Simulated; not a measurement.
## Vibrations at H_i in Li3VO4 (Pmn2_1)

Aim: the vibrational modes that H_i brings to Li3VO4 (Pmn2_1) at charge +1. Model: a cell of 128 host atoms with 1 H put in, relaxed beforehand.

Main program and level: unnamed code; plane-wave PAW DFT, PBEsol; finite-displacement force constants among the atoms nearest to a defect, the others at rest.

### Step 1. The starting structure

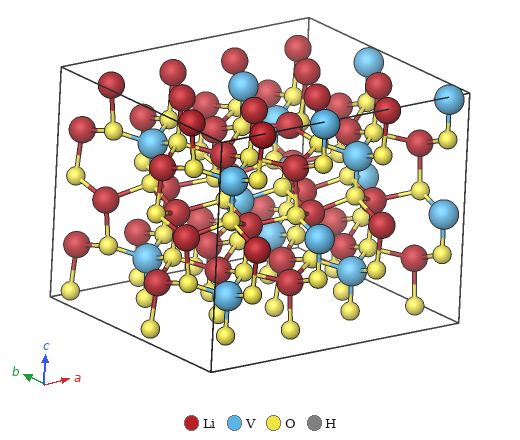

Start, viewed slightly off an axis; lithium red, vanadium blue, oxygen yellow, hydrogen grey.

The cell holds 129 atoms: 48 Li, 16 V, 64 O and 1 H. Its edges and angles: a = 12.572 Å, b = 10.836 Å, c = 9.843 Å, α = 90.0°, β = 90.0°, γ = 90.0°. It derives from Li3VO4 (space group Pmn2_1). Nearest the centre at fractional (0.307, 0.378, 0.278): V8 at 0.88 Å, O13 at 0.98 Å, H129 at 1.71 Å, O16 at 2.11 Å, O12 at 2.12 Å, O46 at 2.19 Å, Li3 at 2.50 Å, Li70 at 2.67 Å. The cell carries charge +1.

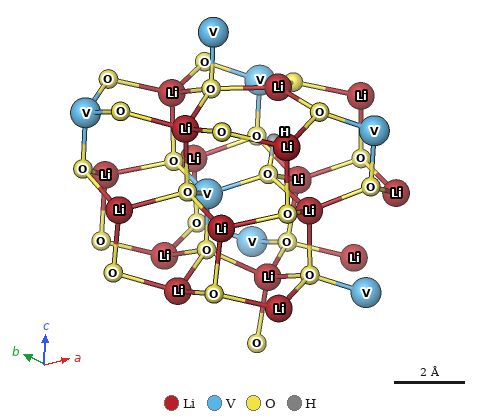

The atoms within 5 Å of the centre.

The cell's shortest repeat is 9.8 Å.

### Step 2. Vibrational modes, charge +1

Displacing only the atoms next to the defect is far cheaper than the whole cell and serves for modes that stay there; each atom costs up to six self-consistent solves.

The 5 atoms nearest to the defect's light atom are displaced in turn, the others stay at rest.

File phon.qp1/input.yaml:

```yaml
crystal:
  lattice:
    - [12.57202433, 0.0, 0.0]
    - [0.0, 10.83592133, 0.0]
    - [0.0, 0.0, 9.84331472]
  atoms:
    - { symbol: Li, position: [0.12114111745, 0.33295218248, 0.0055927904] }
    - { symbol: Li, position: [0.12511908429, 0.16368263571, 0.25358748244] }
    - { symbol: Li, position: [0.37615403592, 0.16269320673, 0.2548941076] }
    - { symbol: Li, position: [0.37855547172, 0.33223581729, -0.00626445427] }
    - { symbol: Li, position: [0.24833873834, 0.08304505886, 0.00675321827] }
    - { symbol: Li, position: [-0.00245316248, 0.41817365484, 0.25402417187] }
[... 1 atom line left out ...]
    - { symbol: V, position: [0.25091339656, 0.41898074266, 0.24982615109] }
    - { symbol: O, position: [0.11162805019, 0.16115885491, 0.05567284014] }
[... 1 atom line left out ...]
    - { symbol: O, position: [0.38703386728, 0.16249795238, 0.05425942698] }
    - { symbol: O, position: [0.14207123058, 0.34231002334, 0.30428273082] }
    - { symbol: O, position: [0.37533110136, 0.34528314934, 0.30737916848] }
    - { symbol: O, position: [0.25026810324, 0.06759951683, 0.30313905129] }
[... 1 atom line left out ...]
    - { symbol: O, position: [0.25271969307, 0.41388921563, 0.07898943989] }
    - { symbol: Li, position: [0.12075821794, 0.33347987316, 0.50626713729] }
[... 2 atom lines left out ...]
    - { symbol: Li, position: [0.37563974588, 0.32185984176, 0.58393041332] }
    - { symbol: Li, position: [0.24817863855, 0.08199616494, 0.50482608462] }
[... 3 atom lines left out ...]
    - { symbol: O, position: [0.11176531037, 0.16108449759, 0.55503846561] }
[... 1 atom line left out ...]
    - { symbol: O, position: [0.38584741606, 0.15296516245, 0.56072119494] }
[... 4 atom lines left out ...]
    - { symbol: O, position: [0.24541571521, 0.41616039333, 0.57657438792] }
[... 1 atom line left out ...]
    - { symbol: Li, position: [0.1214221924, 0.67096487012, 0.25304412491] }
    - { symbol: Li, position: [0.37472104903, 0.67125844106, 0.24936961236] }
[... 1 atom line left out ...]
    - { symbol: Li, position: [0.24888682292, 0.58898189539, 0.00289416016] }
[... 5 atom lines left out ...]
    - { symbol: O, position: [0.38682512114, 0.66026049916, 0.05171396084] }
[... 2 atom lines left out ...]
    - { symbol: O, position: [0.24829898594, 0.56647204295, 0.30209140499] }
[... 6 atom lines left out ...]
    - { symbol: Li, position: [0.24634252908, 0.58656213862, 0.50704755834] }
[... 5 atom lines left out ...]
    - { symbol: O, position: [0.38560158751, 0.65908611203, 0.54972258053] }
[... 10 atom lines left out ...]
    - { symbol: Li, position: [0.51302067184, 0.42258945963, 0.23520640757] }
[... 3 atom lines left out ...]
    - { symbol: O, position: [0.4993245439, 0.08566127104, 0.32822370712] }
[... 1 atom line left out ...]
    - { symbol: O, position: [0.63784520209, 0.33997030686, 0.30185140484] }
[... 2 atom lines left out ...]
    - { symbol: O, position: [0.49941111138, 0.4343653719, 0.04277471651] }
[... 15 atom lines left out ...]
    - { symbol: O, position: [0.49005661368, 0.42831750431, 0.54037606514] }
[... 7 atom lines left out ...]
    - { symbol: V, position: [0.49911084246, 0.58676912258, -0.00600027537] }
[... 2 atom lines left out ...]
    - { symbol: O, position: [0.49799441095, 0.58648938233, 0.32055191746] }
[... 12 atom lines left out ...]
    - { symbol: V, position: [0.49658951094, 0.58312905829, 0.49395471335] }
[... 9 atom lines left out ...]
    - { symbol: H, position: [0.4083939863, 0.37794820359, 0.39267855008] }
  host:
    repeats: [2, 2, 2]
    atoms:
      - { symbol: Li, position: [0.24748817, 0.66811013, 0.01017889] }
      - { symbol: Li, position: [0.25251183, 0.33188987, 0.51017889] }
      # ... 14 more atoms of the perfect host
total_charge: 1
basis:
  ecutwfc: 420
  xc_grid: 2
hamiltonian:
  xc: pbesol
kpoints:
  mp_grid: { grid: [1, 1, 1] }
scf:
  occupations: { method: fermi_dirac, width: 0.01 }
  max_iter: 100
output: {}
checkpoint:
  read: "../qp1.relax_smeared.run"
  write: "../phon.qp1.run"
  compress: false
  write_wavefunctions: false
  write_every: 100000
phonons:
  supercell: [1, 1, 1]
  displaced_sites: [12, 19, 69, 94, 128]
```

On the command line:

```bash
$ dft run input.yaml --threads 4 --pin off --max-ram 7536MiB --backend cpu --events-out ev --progress --plain --runs-dir out
```

Numbers of over 12 decimals in the logs are rounded to 6 here.

The program printed:

```text
[... repeated set-up lines and file paths are left out, and long positions are rounded to six places ...]
Engine: dft, x86_64-unknown-linux-gnu
Pseudopotentials: kind: paw
Pseudopotential: Li, paw, valence charge 3, recommended cutoff 420 eV (normal), Li.paw
Pseudopotential: V, paw, valence charge 13, recommended cutoff 420 eV (normal), V.paw
Pseudopotential: O, paw, valence charge 6, recommended cutoff 420 eV (normal), O.paw
Pseudopotential: H, paw, valence charge 1, recommended cutoff 420 eV (normal), H.paw
Functional definition: PBEsol
  exchange = pbesol_x
  correlation = pbesol_c
Crystal: 129 atoms, lattice volume = 1340.950 Å³
Basis set: ecut = 420 eV, 26219 PW (Γ), exchange–correlation on 180×150×144 points (8 copies of the dense FFT grid, shifted against one another)
Bands: 497, of which v1, the nominal top of the filled ones, is band 368 counted from 1 (367 counted from 0)
Symmetry: 1 space group operations
k-points: 1
Non-local potential: Li, projectors of the file, l = 0: 3, l = 1: 2, l = 2: 1
Non-local potential: V, projectors of the file, l = 0: 3, l = 1: 2, l = 2: 3, l = 3: 1
Non-local potential: O, projectors of the file, l = 0: 2, l = 1: 2, l = 2: 1
Non-local potential: H, projectors of the file, l = 0: 2, l = 1: 1
PAW form: soft (Blöchl's): semilocal exchange-correlation on the pseudo side does not see the compensation charge
PAW frozen core: V, regenerated for the run's functional, and the local potential with it (the file was generated under x = pbe(κ = 0.804, μ = 0.219515), c = pbe(β = 0.066725))
PAW frozen core: O, regenerated for the run's functional, and the local potential with it (the file was generated under x = pbe(κ = 0.804, μ = 0.219515), c = pbe(β = 0.066725))
PAW one-centre angular grid: Li, 110 points (default); XC on 64 Gauss nodes
PAW one-centre angular grid: V, 590 points (default); XC on 64 Gauss nodes
PAW one-centre angular grid: O, 110 points (default); XC on 64 Gauss nodes
PAW one-centre angular grid: H, 110 points (default); XC on 64 Gauss nodes
Initial density: read from a saved state, or passed on in memory by an earlier SCF of this step, an earlier step, the calling program or the single point that the run made first
Initial wavefunctions: those read from a saved state, or passed on in memory by an earlier step or the calling program
Functional: x = pbesol(κ = 0.804, μ = 0.123457), c = pbesol(β = 0.046)
iter 1 solved again at ethr=1.31e-11 eV; its pass at ethr=3.10e-3 eV (dr2=9.66e-8 eV) is discarded
SCF iter   1: F=—  HF=-91967.433367 eV  |F-HF|=—  |Δ(HF+E_count)|=         —  Δρ=2.67e-6  dr2=9.65e-8  ethr=1.31e-11  ⟨swp⟩=1.0  Hψ=1370  notcnv=0
preconditioner: auto → Resta (q_TF=auto, 2.469 Å⁻¹)  ε∞=4.8  [insulator: Δε(μ)=3.283 eV  Ē_g=11.847 eV  σ=0.010 eV  W_gap=1.00  n_scr=350 (ndim 8)  ℏωp=22.9 eV  f_vac=0.039  D(μ)=0.00/eV (n_scr^D=0)  ε∞_Penn≈4.8]
SCF iter   2: F=—  HF=-91967.433367 eV  |F-HF|=—  |Δ(HF+E_count)|=   1.96e-9  Δρ=1.76e-6  dr2=5.43e-8  ethr=1.31e-11  ⟨swp⟩=2.0  Hψ=606  notcnv=0
SCF iter   3: F=—  HF=-91967.433367 eV  |F-HF|=—  |Δ(HF+E_count)|=   5.22e-9  Δρ=1.78e-6  dr2=5.45e-8  ethr=7.37e-12  ⟨swp⟩=2.0  Hψ=809  notcnv=0
SCF iter   4: F=—  HF=-91967.433367 eV  |F-HF|=—  |Δ(HF+E_count)|=   3.71e-9  Δρ=4.98e-7  dr2=3.83e-9  ethr=7.37e-12  ⟨swp⟩=2.0  Hψ=795  notcnv=0
SCF iter   5: F=—  HF=-91967.433367 eV  |F-HF|=—  |Δ(HF+E_count)|=  1.89e-10  Δρ=2.69e-7  dr2=9.45e-10  ethr=1.00e-12  ⟨swp⟩=2.0  Hψ=691  notcnv=0
SCF iter   6: F=—  HF=-91967.433367 eV  |F-HF|=—  |Δ(HF+E_count)|=  4.37e-11  Δρ=1.49e-7  dr2=3.24e-10  ethr=1.00e-12  ⟨swp⟩=1.0  Hψ=497  notcnv=0
SCF iter   7: F=—  HF=-91967.433367 eV  |F-HF|=—  |Δ(HF+E_count)|=  2.91e-11  Δρ=6.70e-8  dr2=6.39e-11  ethr=1.00e-12  ⟨swp⟩=1.0  Hψ=497  notcnv=0
SCF iter   8: F=-91967.433367 eV  HF=-91967.433367 eV  |F-HF|=0.00e0  |Δ(HF+E_count)|=  1.46e-11  Δρ=2.40e-8  dr2=1.05e-11  ethr=1.00e-12  ⟨swp⟩=3.0  Hψ=1173  notcnv=0
[...]
SCF 7 converged in 10 iterations: F = -91967.433269 eV  dr2 = 1.08e-12
[...]
SCF 8 converged in 12 iterations: F = -91967.433349 eV  dr2 = 2.95e-12
[...]
SCF 9 converged in 10 iterations: F = -91967.433351 eV  dr2 = 1.13e-12
[...]
SCF 10 converged in 12 iterations: F = -91967.433345 eV  dr2 = 2.74e-12
[...]
SCF 11 converged in 10 iterations: F = -91967.433342 eV  dr2 = 1.11e-12
[...]
SCF 12 converged in 12 iterations: F = -91967.433356 eV  dr2 = 4.00e-12
[...]
SCF 13 converged in 10 iterations: F = -91967.433353 eV  dr2 = 1.00e-12
[...]
SCF 14 converged in 12 iterations: F = -91967.433341 eV  dr2 = 2.06e-12
[...]
SCF 27 converged in 10 iterations: F = -91967.433351 eV  dr2 = 1.08e-12
[...]
SCF 28 converged in 12 iterations: F = -91967.433358 eV  dr2 = 4.08e-12
[...]
SCF 29 converged in 10 iterations: F = -91967.433354 eV  dr2 = 9.91e-13
[...]
SCF 30 converged in 12 iterations: F = -91967.433350 eV  dr2 = 2.40e-12
[...]
SCF 31 converged in 10 iterations: F = -91967.433350 eV  dr2 = 1.13e-12
SCF converged after 8 iterations
Free energy (F): -91967.433367 eV
Harris-Foulkes:  -91967.433367 eV  (|F-HF|=0.00e0)
Internal energy: -91967.433367 eV  (E = F + TS)
E sigma→0 (E₀):  -91967.433367 eV
Fermi energy:    4.796877 eV
--- Per-component energies (eV) ---
  E_band       = -9862.260349
  E_kinetic    = 17672.028433
  E_local      = -58261.043256  (includes V_loc(G=0)·N_el)
  E_nonlocal   = 719.607858
  E_hartree    = 22625.558863
  E_xc         = -7267.330130
  E_vxc        = -9310.880540  (∫ρ·V_xc dr)
  E_paw        = -28029.907658  (= ΣΔE_a)
  E_vpaw       = -5933.252247  (= ΣTr[D̂ρ^β])
  E_aug_tail   = 0.161773  (compensation charges beyond the density's cutoff)
  E_ewald      = -39431.162541
  E_core_change = 4.653292  (= ΣΔE_core)
  E_smearing   = -0.000000  (= −TS)
  E_closure    = -0.000000  (closes the sum)
  E_deformation_potential = 15.041840  (in the stress; not in F)
  Σ components = -91967.433367   (vs F -91967.433367, Δ=0.00e0)
--- Forces (eV/Å), atoms counted from 1 ---
  atom   1  Li    -0.00014021    -0.00014708    -0.00012997
  atom   2  Li    -0.00021137    -0.00009308     0.00002524
  atom   3  Li     0.00032073    -0.00031176    -0.00012487
  atom   4  Li     0.00030765    -0.00014822    -0.00002854
  [... 3 atoms left out ...]
  atom   8  V     -0.00180644     0.00007991    -0.00079161
  [... 3 atoms left out ...]
  atom  12  O      0.00013416     0.00037257     0.00029429
  atom  13  O      0.00151747     0.00104755     0.00029781
  [... 2 atoms left out ...]
  atom  16  O      0.00029543    -0.00014444     0.00007860
  [... 15 atoms left out ...]
  atom  32  O      0.00063537    -0.00013985    -0.00113442
  [... 13 atoms left out ...]
  atom  46  O     -0.00003499     0.00037272     0.00033107
  [... 23 atoms left out ...]
  atom  70  Li     0.00082671     0.00071627    -0.00005590
  [... 58 atoms left out ...]
  atom 129  H     -0.00087310    -0.00210753    -0.00145464
  max |Σ_I F_I| component: 1.03e-4 eV/Å
--- Band table (eV) ---
  k-point 0: bands = ["-60.4588", "-59.9452", "-59.9193", "-59.8017", [... 489 left out ...] "13.8678", "13.9234", "13.9657", "14.1058"]
--- Phonons: 30 displaced members + reference (amplitude 0.0025 Å, Σ member SCF iterations 331) ---
  symmetry images taken by strict's conditions (phonons.symmetry_images: auto; settled by no image being taken that strict refuses)
  force constants formed among 5 of 129 sites (O 12, Li 19, Li 69, O 94, H 128); the other 124 at rest. The modes move the named sites alone.
  the frequencies, the zero-point energy and the sums are of the block with the acoustic sum rule laid on its rows. Row sums over every site: 6.4e-4 eV/Å² at the most
  transpose residual: 3.5e-4 eV/Å²
  largest component of a force at the reference: 2.3e-3 eV/Å on a named site, 1.9e-3 eV/Å on a site at rest
  frequencies among the named sites at Γ of the cell (cm⁻¹): 236.51 254.38 271.17 315.00 322.11 352.82 430.75 460.54 504.50 543.15 566.45 690.45 843.51 961.75 3144.18
  unstable modes among the named sites: 0
  frequencies as built, with no sum rule (cm⁻¹): 236.52 254.39 271.18 315.00 322.12 352.83 430.77 460.56 504.50 543.16 566.45 690.45 843.51 961.75 3144.19
  zero-point energy: 0.613554 eV/cell   skipped modes (ω ≤ 0): 0
  not written: the harmonic force-constant file, the file of eigenvectors (these modes' are written with the force constants), the density of states and the dispersion, which are of every site
```

The job ended after 7.2 min (4 threads of Intel Xeon Platinum 8375C at 2.90GHz (Ice Lake), shared host; peak memory 2.4 GiB; 27 min of CPU time).

Reading the cycles: dr2 is the Hartree energy of the density residual (eV), the measure of convergence; HF is the Harris–Foulkes estimate of the energy, which meets the free energy F at convergence.

Frequencies (cm⁻¹): 237, 254, 271, 315, 322, 353, 431, 461, 504, 543, 566, 690, 844, 962, 3144.

The highest modes, neighbours within 0.3 cm⁻¹ together, with the atoms that hold the largest share of the mass-weighted motion:

| mode (cm⁻¹) | modes | mostly on | share |
| --- | --- | --- | --- |
| 3144 | 1 | H129 | 0.94 |
| 962 | 1 | H129 | 0.93 |
| 844 | 1 | H129 | 0.83 |
| 690 | 1 | O95 | 0.90 |
| 566 | 1 | O13 | 0.90 |
| 543 | 1 | Li20 | 0.96 |
| 504 | 1 | Li20 | 0.83 |
| 461 | 1 | Li70 | 0.94 |
| 431 | 1 | Li70 | 0.89 |
| 353 | 1 | Li70 | 0.88 |
| 322 | 1 | O95 | 0.69 |
| 315 | 1 | Li20 | 0.48 |

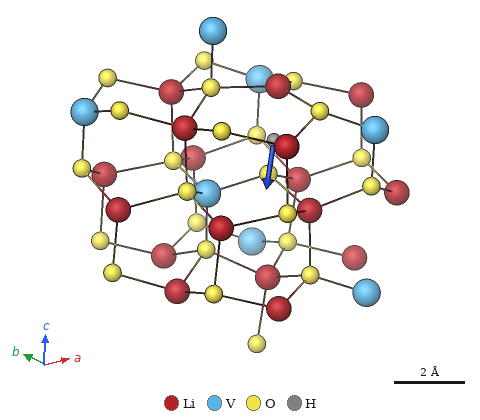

Displacements in the mode at 3144 cm⁻¹; arrows are exaggerated.

The same force constants with one atom's mass changed (harmonic; one of equivalent atoms and modes; a selection: the three modes with most weight on each atom were tried, and rows pass where the shift fits the atom's share). 0.113 u is the muon, whose zero-point motion makes the harmonic value poor.

| atom | mass (u) | new mass (u) | mode (cm⁻¹) | with the new mass (cm⁻¹) | old over new |
| --- | --- | --- | --- | --- | --- |
| H129 | 1.008 | 0.113 | 3144 | 9112 | 0.345 |
| H129 | 1.008 | 0.113 | 962 | 2786 | 0.345 |
| H129 | 1.008 | 2.014 | 3144 | 2294 | 1.371 |
| H129 | 1.008 | 2.014 | 962 | 706 | 1.363 |
| H129 | 1.008 | 2.014 | 844 | 628 | 1.343 |
| H129 | 1.008 | 3.016 | 3144 | 1931 | 1.628 |
| H129 | 1.008 | 3.016 | 962 | 618 | 1.556 |
| O95 | 15.999 | 17.999 | 690 | 655 | 1.055 |
| O13 | 15.999 | 17.999 | 566 | 535 | 1.058 |
| O13 | 15.999 | 17.999 | 271 | 260 | 1.045 |
| O95 | 15.999 | 17.999 | 254 | 246 | 1.033 |
| O13 | 15.999 | 17.999 | 236 | 226 | 1.048 |

### Step 3. Outcome

```
atoms displaced      : 5
highest modes        : 3144, 962, 844, 690 cm⁻¹
highest mode lies on : H129, share 0.94
```

The highest mode among the displaced atoms lies at 3144 cm⁻¹, with a share of 0.94 on H129. More than 3 % above the host's highest zone-centre mode (924 cm⁻¹, from a linear-response run of the host's unit cell, which may be at another functional or a lower cutoff, so it is good to some per cent) lie 3144 cm⁻¹ (H129), 962 cm⁻¹ (H129). A mode above the host's spectrum can't spread into the crystal, and holding atoms can only lower the highest mode, so that one is local unless the host has higher modes off the zone centre. In the relaxed cell the nearest neighbours of H129 are O13 at 1.00 Å, O95 at 1.86 Å and Li20 at 2.02 Å. Deuterium moves the 3144 cm⁻¹ mode to 2294 cm⁻¹, a ratio of 1.371 against √2 = 1.414 for a hydrogen on a fixed wall. These values are harmonic: anharmonicity lowers a free stretch of hydrogen by some per cent, and for hydrogen in a short hydrogen bond or a bridge it is much larger. Limits: harmonic modes at zero temperature, the far atoms held, one cell of 129 atoms sampled at the zone centre, and PBEsol's own bond lengths, which move frequencies by a few per cent.

[Logs are printed without paths, hosts, clocks, repeated set-up lines and the standing remarks that a program may print on its own settings, such as how far it seeks lower states.]

[Hosts, paths, dates, database ids (printed as entryN), source tags and the programs' standing remarks are cut or masked in the printed files.]

[For some hosts the program warned that the k-mesh of the response run may be too coarse for force constants and the static dielectric constant; such warnings are not shown here.]
